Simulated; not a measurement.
**Which settings matter for the resistivity of NiTe2 (P-3m1)**

Aim: find which meshes, smearing and cutoff the coupling and resistivity of NiTe2 (P-3m1) need. The first relaxation steps of the session are not shown, so no cell shown is the starting entry, unless a step says so.

Program: an electronic-structure code. Level of theory: DFT PBEsol, scalar-relativistic, plane waves, PAW. Results are calculated unless marked as measured.

Experimental background.

“Topological Type-II Dirac Fermions Approaching the Fermi Level in a Transition Metal Dichalcogenide NiTe2” (2018, arxiv:1808.07610) reports for NiTe2, by low-temperature heat capacity (single crystal grown from Te solution): Sommerfeld coefficient γ (electronic specific heat coefficient) 5.71 mJ/(mol K²).

**1. The cell after earlier relaxation steps**

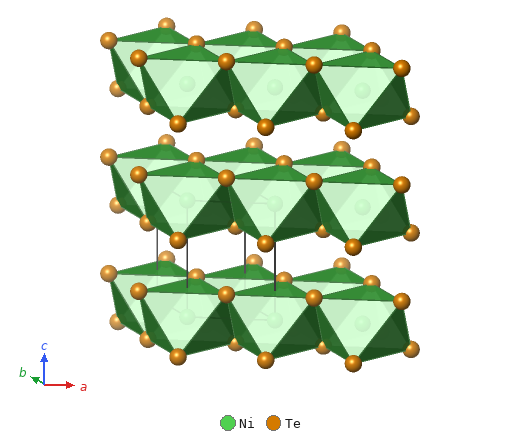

The starting structure, seen slightly off an axis (nickel green, tellurium orange). 2×1×2 cells are drawn. Some periodic images of atoms are drawn too.

**2. Tight relaxation**

Phonons are second derivatives about the minimum, so the remaining forces must be small: the thresholds are tightened. Earlier relaxation steps are not shown.

input.yaml

```yaml
crystal:
  lattice:
    - [3.8368976584, 0.0, 0.0]
    - [-1.9184488292, 3.3228508439, 0.0]
    - [0.0, 0.0, 5.1313556032]
  atoms:
    - { symbol: Ni, position: [0.0, 0.0, 0.0] }
    - { symbol: Te, position: [0.3333333333, 0.6666666667, 0.2515535361] }
    - { symbol: Te, position: [0.6666666667, 0.3333333333, 0.7484464639] }
kpoints:
  mp_grid: { grid: [9, 9, 6] }
hamiltonian:
  xc: pbesol
scf:
  occupations: { method: methfessel_paxton, width: 0.2 }
output:
  forces: true
  stress: true
  eigenvalues: true
relax:
  adjacent_minimum: "off"
  f_tol: 0.001
  max_steps: 60
  cell: { stress_tol: 0.01 }
```

Command:

```bash
$ dft run input.yaml --threads 8 --pin off --max-ram 16384MiB --backend cpu --events-out ev --progress --plain --runs-dir out
```

Numbers of over 12 decimals in the logs are rounded to 6 here.

The program printed:

```text
[the first part of the log is left out]
  E_paw        = -10767.311986  (= ΣΔE_a)
  E_vpaw       = -1289.239548  (= ΣTr[D̂ρ^β])
  E_aug_tail   = 0.000025  (compensation charges beyond the density's cutoff)
  E_ewald      = -5834.143131
  E_core_change = 0.946919  (= ΣΔE_core)
  E_smearing   = 0.000229  (= −TS)
  E_closure    = -0.000000  (closes the sum)
  Σ components = -19608.776802   (vs F -19608.776802, Δ=0.00e0)
--- Forces (eV/Å), atoms counted from 1 ---
  atom   1  Ni    -0.00000000     0.00000000     0.00000000
  atom   2  Te     0.00000000     0.00000000     0.00001483
  atom   3  Te     0.00000000     0.00000000    -0.00001483
  max |Σ_I F_I| component: 1.45e-19 eV/Å
--- Stress (GPa, compression-positive) ---
        0.000213       0.000000       0.000000
        0.000000       0.000213      -0.000000
        0.000000      -0.000000       0.000091
  P = ⅓ Tr σ = 0.0002 GPa (0.002 kbar)
--- Band table (eV; the first three rows and the last of 62) ---
  k-point 0: bands = ["-90.2975", "-50.8709", "-50.8709", "-50.8171", "-24.3173", "-24.3173", "-24.3139", "-24.3088", "-24.2881", "-24.2881", "-24.2726", "-24.2726", "-24.2719", "-24.2719", "-1.1740", "2.5433", "6.6105", "9.1453", "9.1453", "10.7074", "10.7074", "11.2237", "13.1952", "13.1952", "13.8104", "13.8104", "15.4878", "16.2811", "18.4397", "19.3925"]
  k-point 1: bands = ["-90.2975", "-50.8709", "-50.8709", "-50.8171", "-24.3159", "-24.3159", "-24.3135", "-24.3091", "-24.2912", "-24.2912", "-24.2730", "-24.2730", "-24.2698", "-24.2698", "-1.0362", "2.0395", "7.3118", "9.1755", "9.1755", "10.7022", "10.7022", "11.2282", "12.9737", "12.9737", "14.0784", "14.0784", "14.7646", "16.4710", "18.6870", "19.0199"]
  k-point 2: bands = ["-90.2975", "-50.8709", "-50.8709", "-50.8171", "-24.3126", "-24.3119", "-24.3119", "-24.3099", "-24.2978", "-24.2978", "-24.2725", "-24.2725", "-24.2677", "-24.2677", "-0.6413", "1.1102", "8.7672", "9.2385", "9.2385", "10.6932", "10.6932", "11.2316", "12.6921", "12.6921", "13.2954", "14.4701", "14.4701", "17.0216", "18.4532", "18.4532"]
  k-point 61: bands = ["-90.2974", "-50.8713", "-50.8713", "-50.8170", "-24.3172", "-24.3172", "-24.3046", "-24.3046", "-24.2940", "-24.2940", "-24.2690", "-24.2682", "-24.2682", "-24.2669", "1.6828", "1.6828", "7.1819", "7.1819", "7.6441", "8.8259", "10.3583", "10.3583", "10.8609", "11.1397", "11.1397", "15.2951", "15.2951", "20.0375", "20.0375", "20.3582"]
--- Relaxed structure (5 steps of the walk, 5 accepted, 1 SCFs on fresh bases) ---
  F+E_penalty+E_count = -19608.77680218 eV   max|allowed force component| = 1.483e-5 eV/Å   (the final SCF, on the basis selected at the relaxed cell)
  cell:  # Å, volume = 65.4148 Å³
    - [3.836001, 0, 0]
    - [-1.918001, 3.322075, 0]
    - [0, 0, 5.133193]
  atoms:
    - { symbol: Ni, position: [0, 0, 0] }
    - { symbol: Te, position: [0.333333, 0.666667, 0.251472] }
    - { symbol: Te, position: [0.666667, 0.333333, 0.748528] }
```

The job ended after 4.6 s (8 threads of Arm Neoverse V2, shared host; peak memory 0.51 GiB).

This run has no spin polarisation, although Ni can carry a moment.

Little changed from the start: no atom moved by 0.005 Å and no cell edge by 0.1 %.

This step gave:

| Item | Value |
| --- | --- |
| pressure | 1.72e-4 GPa |
| volume per atom | 21.80 Å³ |
| metallic on mesh | yes |
| gap on the k-mesh | 0 eV |

The largest force is now 1.5e-5 eV/Å and the largest stress component 2.1e-4 GPa, small enough for phonons.

**3. Resistivity: k mesh 9×9×6**

The k mesh carries the ground state and the response; it alone departs from the middle rung (q 3×3×2, k 6×6×4, scattering 12×12×8, Methfessel–Paxton 0.2 eV or Gaussian 0.15 eV for a magnet, default cutoff).

input.yaml

```yaml
crystal:
  lattice:
    - [3.8360012436, 0.0, 0.0]
    - [-1.9180006218, 3.3220745259, 0.0]
    - [0.0, 0.0, 5.1331934959]
  atoms:
    - { symbol: Ni, position: [0.0, 0.0, 0.0] }
    - { symbol: Te, position: [0.3333333333, 0.6666666667, 0.2514715756] }
    - { symbol: Te, position: [0.6666666667, 0.3333333333, 0.7485284244] }
kpoints:
  mp_grid: { grid: [9, 9, 6] }
hamiltonian:
  xc: pbesol
scf:
  occupations: { method: methfessel_paxton, width: 0.2 }
output:
  eigenvalues: true
phonons:
  method: dfpt
  qmesh: [3, 3, 2]
  temperatures: { t_max: 1000, t_step: 50 }
  qpath:
    path:
      - [[0.0, 0.0, 0.0], [0.5, 0.0, 0.0], [0.33333333, 0.33333333, 0.0], [0.0, 0.0, 0.0], [0.0, 0.0, 0.5], [0.5, 0.0, 0.5], [0.33333333, 0.33333333, 0.5], [0.0, 0.0, 0.5]]
      - [[0.5, 0.0, 0.5], [0.5, 0.0, 0.0]]
      - [[0.33333333, 0.33333333, 0.5], [0.33333333, 0.33333333, 0.0]]
    npoints: 10
  electrical_resistivity:
    mesh: [12, 12, 8]
    temperatures: [20.0, 50.0, 80.0, 100.0, 150.0, 200.0, 273.0, 300.0, 400.0, 500.0, 600.0, 800.0]
  superconductivity: { mesh: [12, 12, 8], eliashberg_equations: false }
```

The program printed:

```text
Warning: phonons: the dynamical matrix that this run interpolates holds no multipole term above the dipole-dipole one, and a site of this crystal is no centre of inversion, so its interpolated transverse optical and acoustic branches and sound speeds can stay off near Gamma, and the density of states and the thermodynamics with them. What a run solves at a wave vector of phonons.qpoints, Gamma apart, where the deck admits one, is free of this, and under fd what a larger phonons.supercell samples
[...]
Crystal: 3 atoms, lattice volume = 65.415 Å³
Basis set: ecut = 420 eV, 1277 PW (Γ), exchange–correlation on 54×54×72 points (8 copies of the dense FFT grid, shifted against one another)
Bands: 30, of which v1, the nominal top of the filled ones, is band 25 counted from 1 (24 counted from 0)
Symmetry: 12 space group operations
k-points: 62 of 486
[...]
SCF iter   1: F=—  HF=-19608.789778 eV  |F-HF|=—  |Δ(HF+E_count)|=         —  Δρ=1.77e-2  dr2=1.45e-1  ethr=1.77e-3  ⟨swp⟩=5.5  Hψ=7391  notcnv=0
[...]
SCF iter  11: F=-19608.776802 eV  HF=-19608.776802 eV  |F-HF|=7.28e-12  |Δ(HF+E_count)|=    0.00e0  S|Δr|=    0.00e0  Δρ=1.01e-7  dr2=4.36e-12  ethr=1.00e-12  ⟨swp⟩=6.2  Hψ=10120  notcnv=0
SCF 1 converged in 11 iterations: F = -19608.776802 eV  dr2 = 4.36e-12
[...]
iter 1 solved again at ethr=1.02e-7 eV; its pass at ethr=3.10e-3 eV (dr2=5.12e-5 eV) is discarded
SCF iter   1: F=—  HF=-19608.776800 eV  |F-HF|=—  |Δ(HF+E_count)|=         —  Δρ=6.13e-7  dr2=2.24e-10  ethr=1.02e-7  ⟨swp⟩=3.8  Hψ=12447  notcnv=0
eigensolver tolerance schedule: the retry pair's looser diagonalisation over-reported the residual by 228642.08 of it (diagonalisation noise at an unbounded share of the residual, at the tolerance the schedule requests for it); recorded, not acted on — ethr = c·dr2/N_el stays at c = 1.0e-1
[...]
SCF iter   2: F=—  HF=-19608.776802 eV  |F-HF|=—  |Δ(HF+E_count)|=   1.74e-6  S|Δr|=    0.00e0  Δρ=4.36e-7  dr2=5.76e-11  ethr=1.00e-12  ⟨swp⟩=4.1  Hψ=5474  notcnv=0
[...]
SCF iter   4: F=-19608.776802 eV  HF=-19608.776802 eV  |F-HF|=1.09e-11  |Δ(HF+E_count)|=  3.64e-12  S|Δr|=    0.00e0  Δρ=6.65e-8  dr2=3.28e-12  ethr=1.00e-12  ⟨swp⟩=4.5  Hψ=5530  notcnv=0
SCF 2 converged in 4 iterations: F = -19608.776802 eV  dr2 = 3.28e-12
phonons: the bands overlap, so this run is a metal and interpolates without the dipole-dipole term. If the crystal is really an insulator or semiconductor, its LO-TO splitting is missing
NSCF: frozen V_eff on 62 k-points
[...]
DFPT response loops at q = (0, 0, 0) (fractional): preconditioner auto → Kerker (q_TF=auto, 2.609 Å⁻¹) (partly filled bands, converged f_vac=0.008); β = 1.00, the filter's whole step (`scf.mixing.beta` (0.50) is not read by the response loops under this deck's `scf.mixing.preconditioner`; to damp them name `kerker` or `kerker_dos`, under which they read `scf.mixing.beta`, and type it under 1.00, their step now; both keys bind the ground state too); Broyden in place of MSR1
[...]
SCF iter   1: F=—  HF=-19608.789778 eV  |F-HF|=—  |Δ(HF+E_count)|=         —  Δρ=1.77e-2  dr2=1.45e-1  ethr=1.77e-3  ⟨swp⟩=5.5  Hψ=7391  notcnv=0
[...]
SCF iter  11: F=-19608.776802 eV  HF=-19608.776802 eV  |F-HF|=3.64e-12  |Δ(HF+E_count)|=    0.00e0  S|Δr|=    0.00e0  Δρ=1.01e-7  dr2=4.37e-12  ethr=1.00e-12  ⟨swp⟩=2.2  Hψ=5878  notcnv=0
SCF 3 converged in 11 iterations: F = -19608.776802 eV  dr2 = 4.37e-12
[...]
SCF converged after 11 iterations
Stability not checked: this state was not tested for a lower state beside it, because cold or Methfessel-Paxton smearing, or corrected tetrahedra, fill the levels in a way that the test cannot read (fill_not_monotonic; see scf.lower_state_search)
Free energy (F): -19608.776802 eV
[...]
Internal energy: -19608.777032 eV  (E = F + TS)
E sigma→0 (E₀):  -19608.776860 eV
Entropy (-TS):   0.000229 eV (0.076 meV/atom)
Fermi energy:    12.966016 eV
[...]
--- Band table (eV; the first three rows and the last of 62) ---
  k-point 0: bands = [... 21 lower, 11.2237, 13.1952, 13.1952, 13.8104, 13.8104, 15.4878, 16.2811, 18.4397, ... 1 higher]
  k-point 1: bands = [... 21 lower, 11.2282, 12.9737, 12.9737, 14.0784, 14.0784, 14.7646, 16.4710, 18.6870, ... 1 higher]
  k-point 2: bands = [... 21 lower, 11.2316, 12.6921, 12.6921, 13.2954, 14.4701, 14.4701, 17.0216, 18.4532, ... 1 higher]
  k-point 61: bands = [... 21 lower, 10.3583, 10.8609, 11.1397, 11.1397, 15.2951, 15.2951, 20.0375, 20.0375, ... 1 higher]
--- Phonons (Γ-DFPT): 4 representative perturbations + reference (Σ response iterations 17) ---
  ASR residual: 5.492e-5 → 0.000e0 eV/Å²; symmetrization residual: 3.852e-8 eV/Å²
  ASR residual per site (eV/Å²): 5.49e-5 4.68e-5 4.68e-5
  Γ frequencies (cm⁻¹): 0.00 0.00 0.00 89.47 89.47 144.66 210.42 225.23 225.23
--- Phonons (arbitrary-q DFPT): 6 irreducible q on the 3×3×2 mesh ---
  q = [0.0000, 0.0000, 0.0000] (star 1, of the zone-centre solve; hermiticity 8.65e-9, symmetrization 2.65e-12): -0.00 -0.00 0.00 89.47 89.47 144.66 210.42 225.23 225.23
  q = [0.0000, 0.0000, -0.5000] (star 1, 4 solved perturbations in 404 linear systems a pass and spin channel, the states on 140 of 486 k-point pairs; hermiticity 2.71e-5, symmetrization 8.96e-6): 33.85 33.85 68.68 102.62 102.62 139.23 211.86 220.42 220.42
  q = [0.0000, 0.3333, 0.0000] (star 6, 6 solved perturbations on 270 of 486 k-point pairs; hermiticity 8.95e-8, symmetrization 6.76e-13): 63.42 69.67 101.90 102.77 122.21 137.82 200.88 218.45 219.14
[...]
sum rule: each row above includes the acoustic sum rule's correction from the zone centre's row sums; it moved no ω² by more than (0.50 cm⁻¹)²
  mesh force constants: q→R imaginary residual 0.00e0; ASR residual 5.492e-5 → 0.000e0 eV/Å²; symmetrization residual 8.882e-15 eV/Å²
  interpolated dispersion: 93 rows × 9 modes
  density of states and harmonic sums: on the 21×21×12 q-mesh, interpolated from the force constants of a 3×3×2 supercell (no non-analytic term)
  largest difference from the sums on the solved wave vectors: F 4.45e-2 eV, S 5.88e-5 and C_V 1.43e-5 eV/K
  zero-point energy: 0.075923 eV/cell   skipped modes (ω ≤ 0): 3   left out of the sums: 6.30e-5 of the cell's modes: C_V's classical limit lies that fraction below 3 k_B per atom; for a crystal, a wire or a layer, F and S can be off by more, and a phonons.interpolated_qmesh denser along its periods is the remedy for the sampling
--- Electrical resistivity: potentials and phonons of a 3×3×2 supercell ---
  scattering by harmonic phonons alone, with no dipole-dipole term; scattering by other electrons, impurities, surfaces and spin disorder is left out, and so is spin–orbit coupling
  the resistivity is that of a variational response, whose dependence on the energy is improved iteratively
  at the Fermi level of each mesh (of a tensor a third of its trace):
           mesh   spin    states/(eV spin)  plasma energy (eV)         λ      λ_tr    ħω_log (meV)
        12×12×8                     0.8041              5.4478    0.4462    0.4610          11.406
          6×6×4                     0.6448              5.2106    0.3664    0.3643          11.609
  resistivity on the deck's mesh, µΩ·cm:
     T (K)       trace/3  mesh converged            xx            yy            zz    lowest order   relaxation time
     20.00     8.5878e-2              no     8.8251e-2     8.8251e-2     8.1133e-2       1.4052e-1         9.4678e-2
     50.00      1.4184e0              no      1.4366e0      1.4366e0      1.3820e0        1.6892e0          1.4394e0
     80.00      3.4379e0              no      3.4683e0      3.4683e0      3.3770e0        3.7662e0          3.4391e0
    100.00      4.8172e0              no      4.8537e0      4.8537e0      4.7441e0        5.1701e0          4.7997e0
    150.00      8.1708e0              no      8.2209e0      8.2209e0      8.0706e0        8.6066e0          8.1068e0
    200.00      1.1403e1              no      1.1466e1      1.1466e1      1.1278e1        1.1949e1          1.1297e1
    273.00      1.5999e1              no      1.6077e1      1.6077e1      1.5843e1        1.6726e1          1.5838e1
    300.00      1.7674e1              no      1.7757e1      1.7757e1      1.7507e1        1.8470e1          1.7493e1
    400.00      2.3784e1              no      2.3881e1      2.3881e1      2.3590e1        2.4850e1          2.3535e1
    500.00      2.9782e1              no      2.9886e1      2.9886e1      2.9575e1        3.1130e1          2.9467e1
    600.00      3.5696e1              no      3.5799e1      3.5799e1      3.5490e1        3.7338e1          3.5320e1
    800.00      4.7390e1              no      4.7474e1      4.7474e1      4.7223e1        4.9662e1          4.6894e1
  mean free path at 20 K (of a tensor a third of its trace): 1849 nm by what each carries, 1422 by the Fermi surface alone
  Hall coefficient in a weak field at 20 K (a third of the trace): -1.026e-10 m³/C (how far it moves between the two finest meshes is not known); by each state's relaxation time: -9.520e-11 m³/C; by a constant relaxation time: 1.488e-11 m³/C
[...]
the resistivity times a path that all electrons share, by the Fermi surface of the deck's mesh alone (a third of the trace): 1.221e-15 Ω·m²
  not converged in the mesh (λ; λ_tr; the resistivity at 20 K by 38.38 %; the resistivity at 50 K by 35.00 %; the resistivity at 80 K by 33.98 %; the resistivity at 100 K by 33.50 %; the resistivity at 150 K by 32.87 %; the resistivity at 200 K by 32.49 %; the resistivity at 273 K by 31.83 %; the resistivity at 300 K by 31.55 %; the resistivity at 400 K by 30.20 %; the resistivity at 500 K by 28.60 %; the resistivity [...]
  vibrations of 18 cells: unjudged by the run; compare a larger repeat
  the changes of the potential over all sites missed a rigid shift's by 0.00 % (the site terms' by 0.02 %)
  at the force constants' own smearing the fine mesh and the k-points of their solves give squared frequencies that differ by 9.8 % of the larger at the most, at (0, 0, 0)
--- Superconductivity: potentials and phonons of a 3×3×2 supercell ---
  pairing by harmonic phonons, in the closed forms alone; spin fluctuations are left out, and so is spin–orbit coupling
           mesh         λ    ħω_log (meV)  μ* declared at (meV)
        12×12×8    0.4462          11.406               13.862
          6×6×4    0.3664          11.609               14.070
  λ by the species' shares of the modes' patterns: Ni 0.0734, Te 0.3728
  transition temperature on the deck's mesh (K), isotropic and anisotropic, restricted to the Fermi surface (FSR) and over the full bandwidth (FBW), and the last with the density of states resolved in a narrower window:
        μ*   McMillan   Allen–Dynes      iso. FSR      iso. FBW    aniso. FSR    aniso. FBW  narrow window
      0.08      1.393         1.422             -             -             -             -              -
      0.10      0.981         1.000             -             -             -             -              -
      0.12      0.650         0.662             -             -             -             -              -
      0.13      0.515         0.523             -             -             -             -              -
      0.14      0.398         0.405             -             -             -             -              -
      0.16      0.220         0.223             -             -             -             -              -
      0.20      0.042         0.042             -             -             -             -              -
  not judged without the Eliashberg equations: between neighbouring meshes, the two finest first, λ moves by 17.87 %
  vibrations of 18 cells: unjudged by the run; compare a larger repeat
[...]
```

Run time: 5.7 min. Hardware: 8 threads; peak memory 4.3 GiB.

Numbers from this step:

```
zero point energy                                                              : 0.07592 eV/cell
share of imaginary modes in the plain interpolation between solved wavevectors : 0
highest frequency, solved or plainly interpolated                              : 226.1 cm⁻¹
Debye temperature (second moment)                                              : 277 K
resistivity at 300 K                                                           : 17.67 μΩ cm, mean of the axes
coupling constant λ                                                            : 0.4462
density of states at the Fermi level                                           : 0.8041 states/eV a spin and cell
log mean phonon energy ħω_log                                                  : 11.41 meV
transport coupling constant λ_tr                                               : 0.4601, 0.4601, 0.4626 (xx, yy, zz)
Drude plasma energy                                                            : 5.414, 5.414, 5.514 eV (xx, yy, zz)
resistivity times mean free path                                               : 12.62, 12.62, 11.41 × 10⁻¹⁶ Ω m² (xx, yy, zz)
second-moment phonon energy ħω₂                                                : 13.86 meV
```

Solved on the 3×3×2 mesh alone; all other wavevectors are interpolated. The phonon branches at the labelled points (cm⁻¹):

```tsv
point	branch 1	branch 2	branch 3	branch 4	branch 5	branch 6	branch 7	branch 8	branch 9
Γ	0	0	0	90	90	145	210	225	225
M	86	89	91	99	124	141	199	217	221
K	84	84	96	108	108	139	199	222	222
Γ	0	0	0	90	90	145	210	225	225
A	34	34	69	103	103	139	212	220	220
L	66	71	87	97	133	145	198	222	225
H	92	99	99	125	125	130	200	217	217
A	34	34	69	103	103	139	212	220	220
jump to L	66	71	87	97	133	145	198	222	225
M	86	89	91	99	124	141	199	217	221
jump to H	92	99	99	125	125	130	200	217	217
K	84	84	96	108	108	139	199	222	222
```

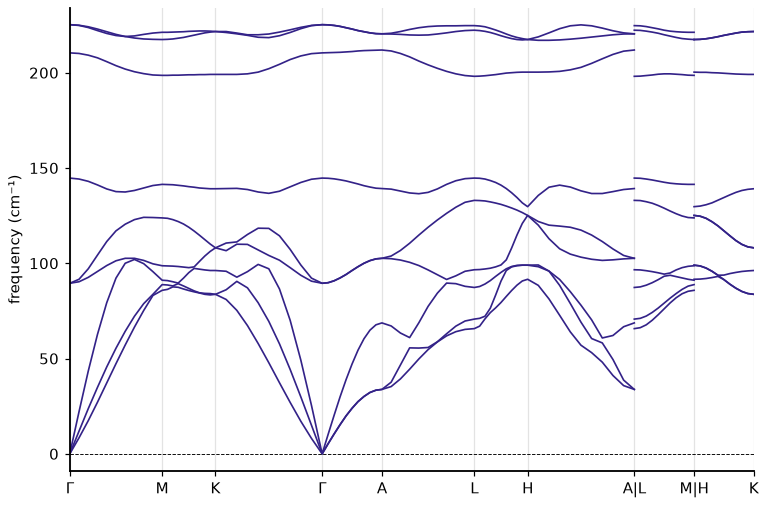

Phonon branches along the path.

The Eliashberg function α²F has structure finer than the step of the table below, so its rows give means over 2 meV, whole bins alone (the curve runs from 0.11 to 28.0 meV). Peaks (meV: height): α²F 11.1: 0.498, 12.0: 0.514, 14.6: 0.357, 17.0: 0.298, 24.9: 0.376, 27.6: 0.462; α²F tr 11.1: 0.508, 12.0: 0.559, 14.6: 0.358, 17.0: 0.317, 24.9: 0.412, 27.6: 0.499.

Table of Eliashberg function α²F by phonon energy; means over each step:

```tsv
phonon energy (meV)	α²F	α²F tr
2	0.00261	0.00189
4	0.0147	0.0143
6	0.0459	0.0474
8	0.115	0.118
10	0.201	0.202
12	0.357	0.378
14	0.180	0.182
16	0.0751	0.0744
18	0.101	0.104
20	0.00138	8.9e-4
22	0	0
24	0.0595	0.0680
26	0.0891	0.103
```

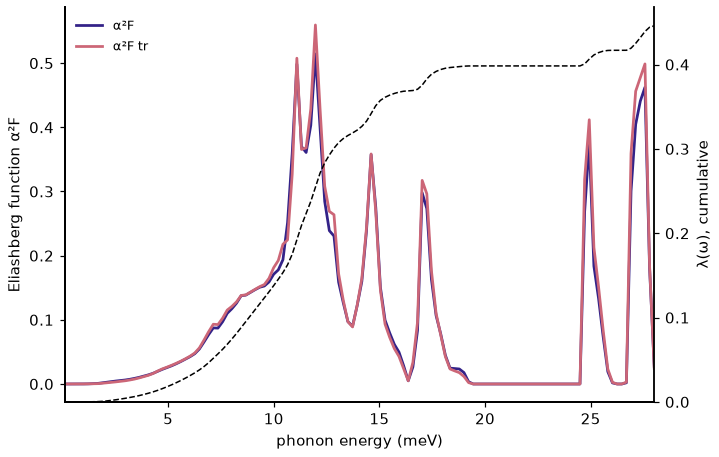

Eliashberg function α²F, plotted against phonon energy. The dashed line is the running λ.

(Continued in part 2 of 8.)

[Logs are printed without paths, hosts, clocks, repeated set-up lines and the standing remarks that a program may print on its own settings, such as how far it seeks lower states.]

[Hosts, paths, dates, database ids (printed as entryN), source tags and the programs' standing remarks are cut or masked in the printed files.]
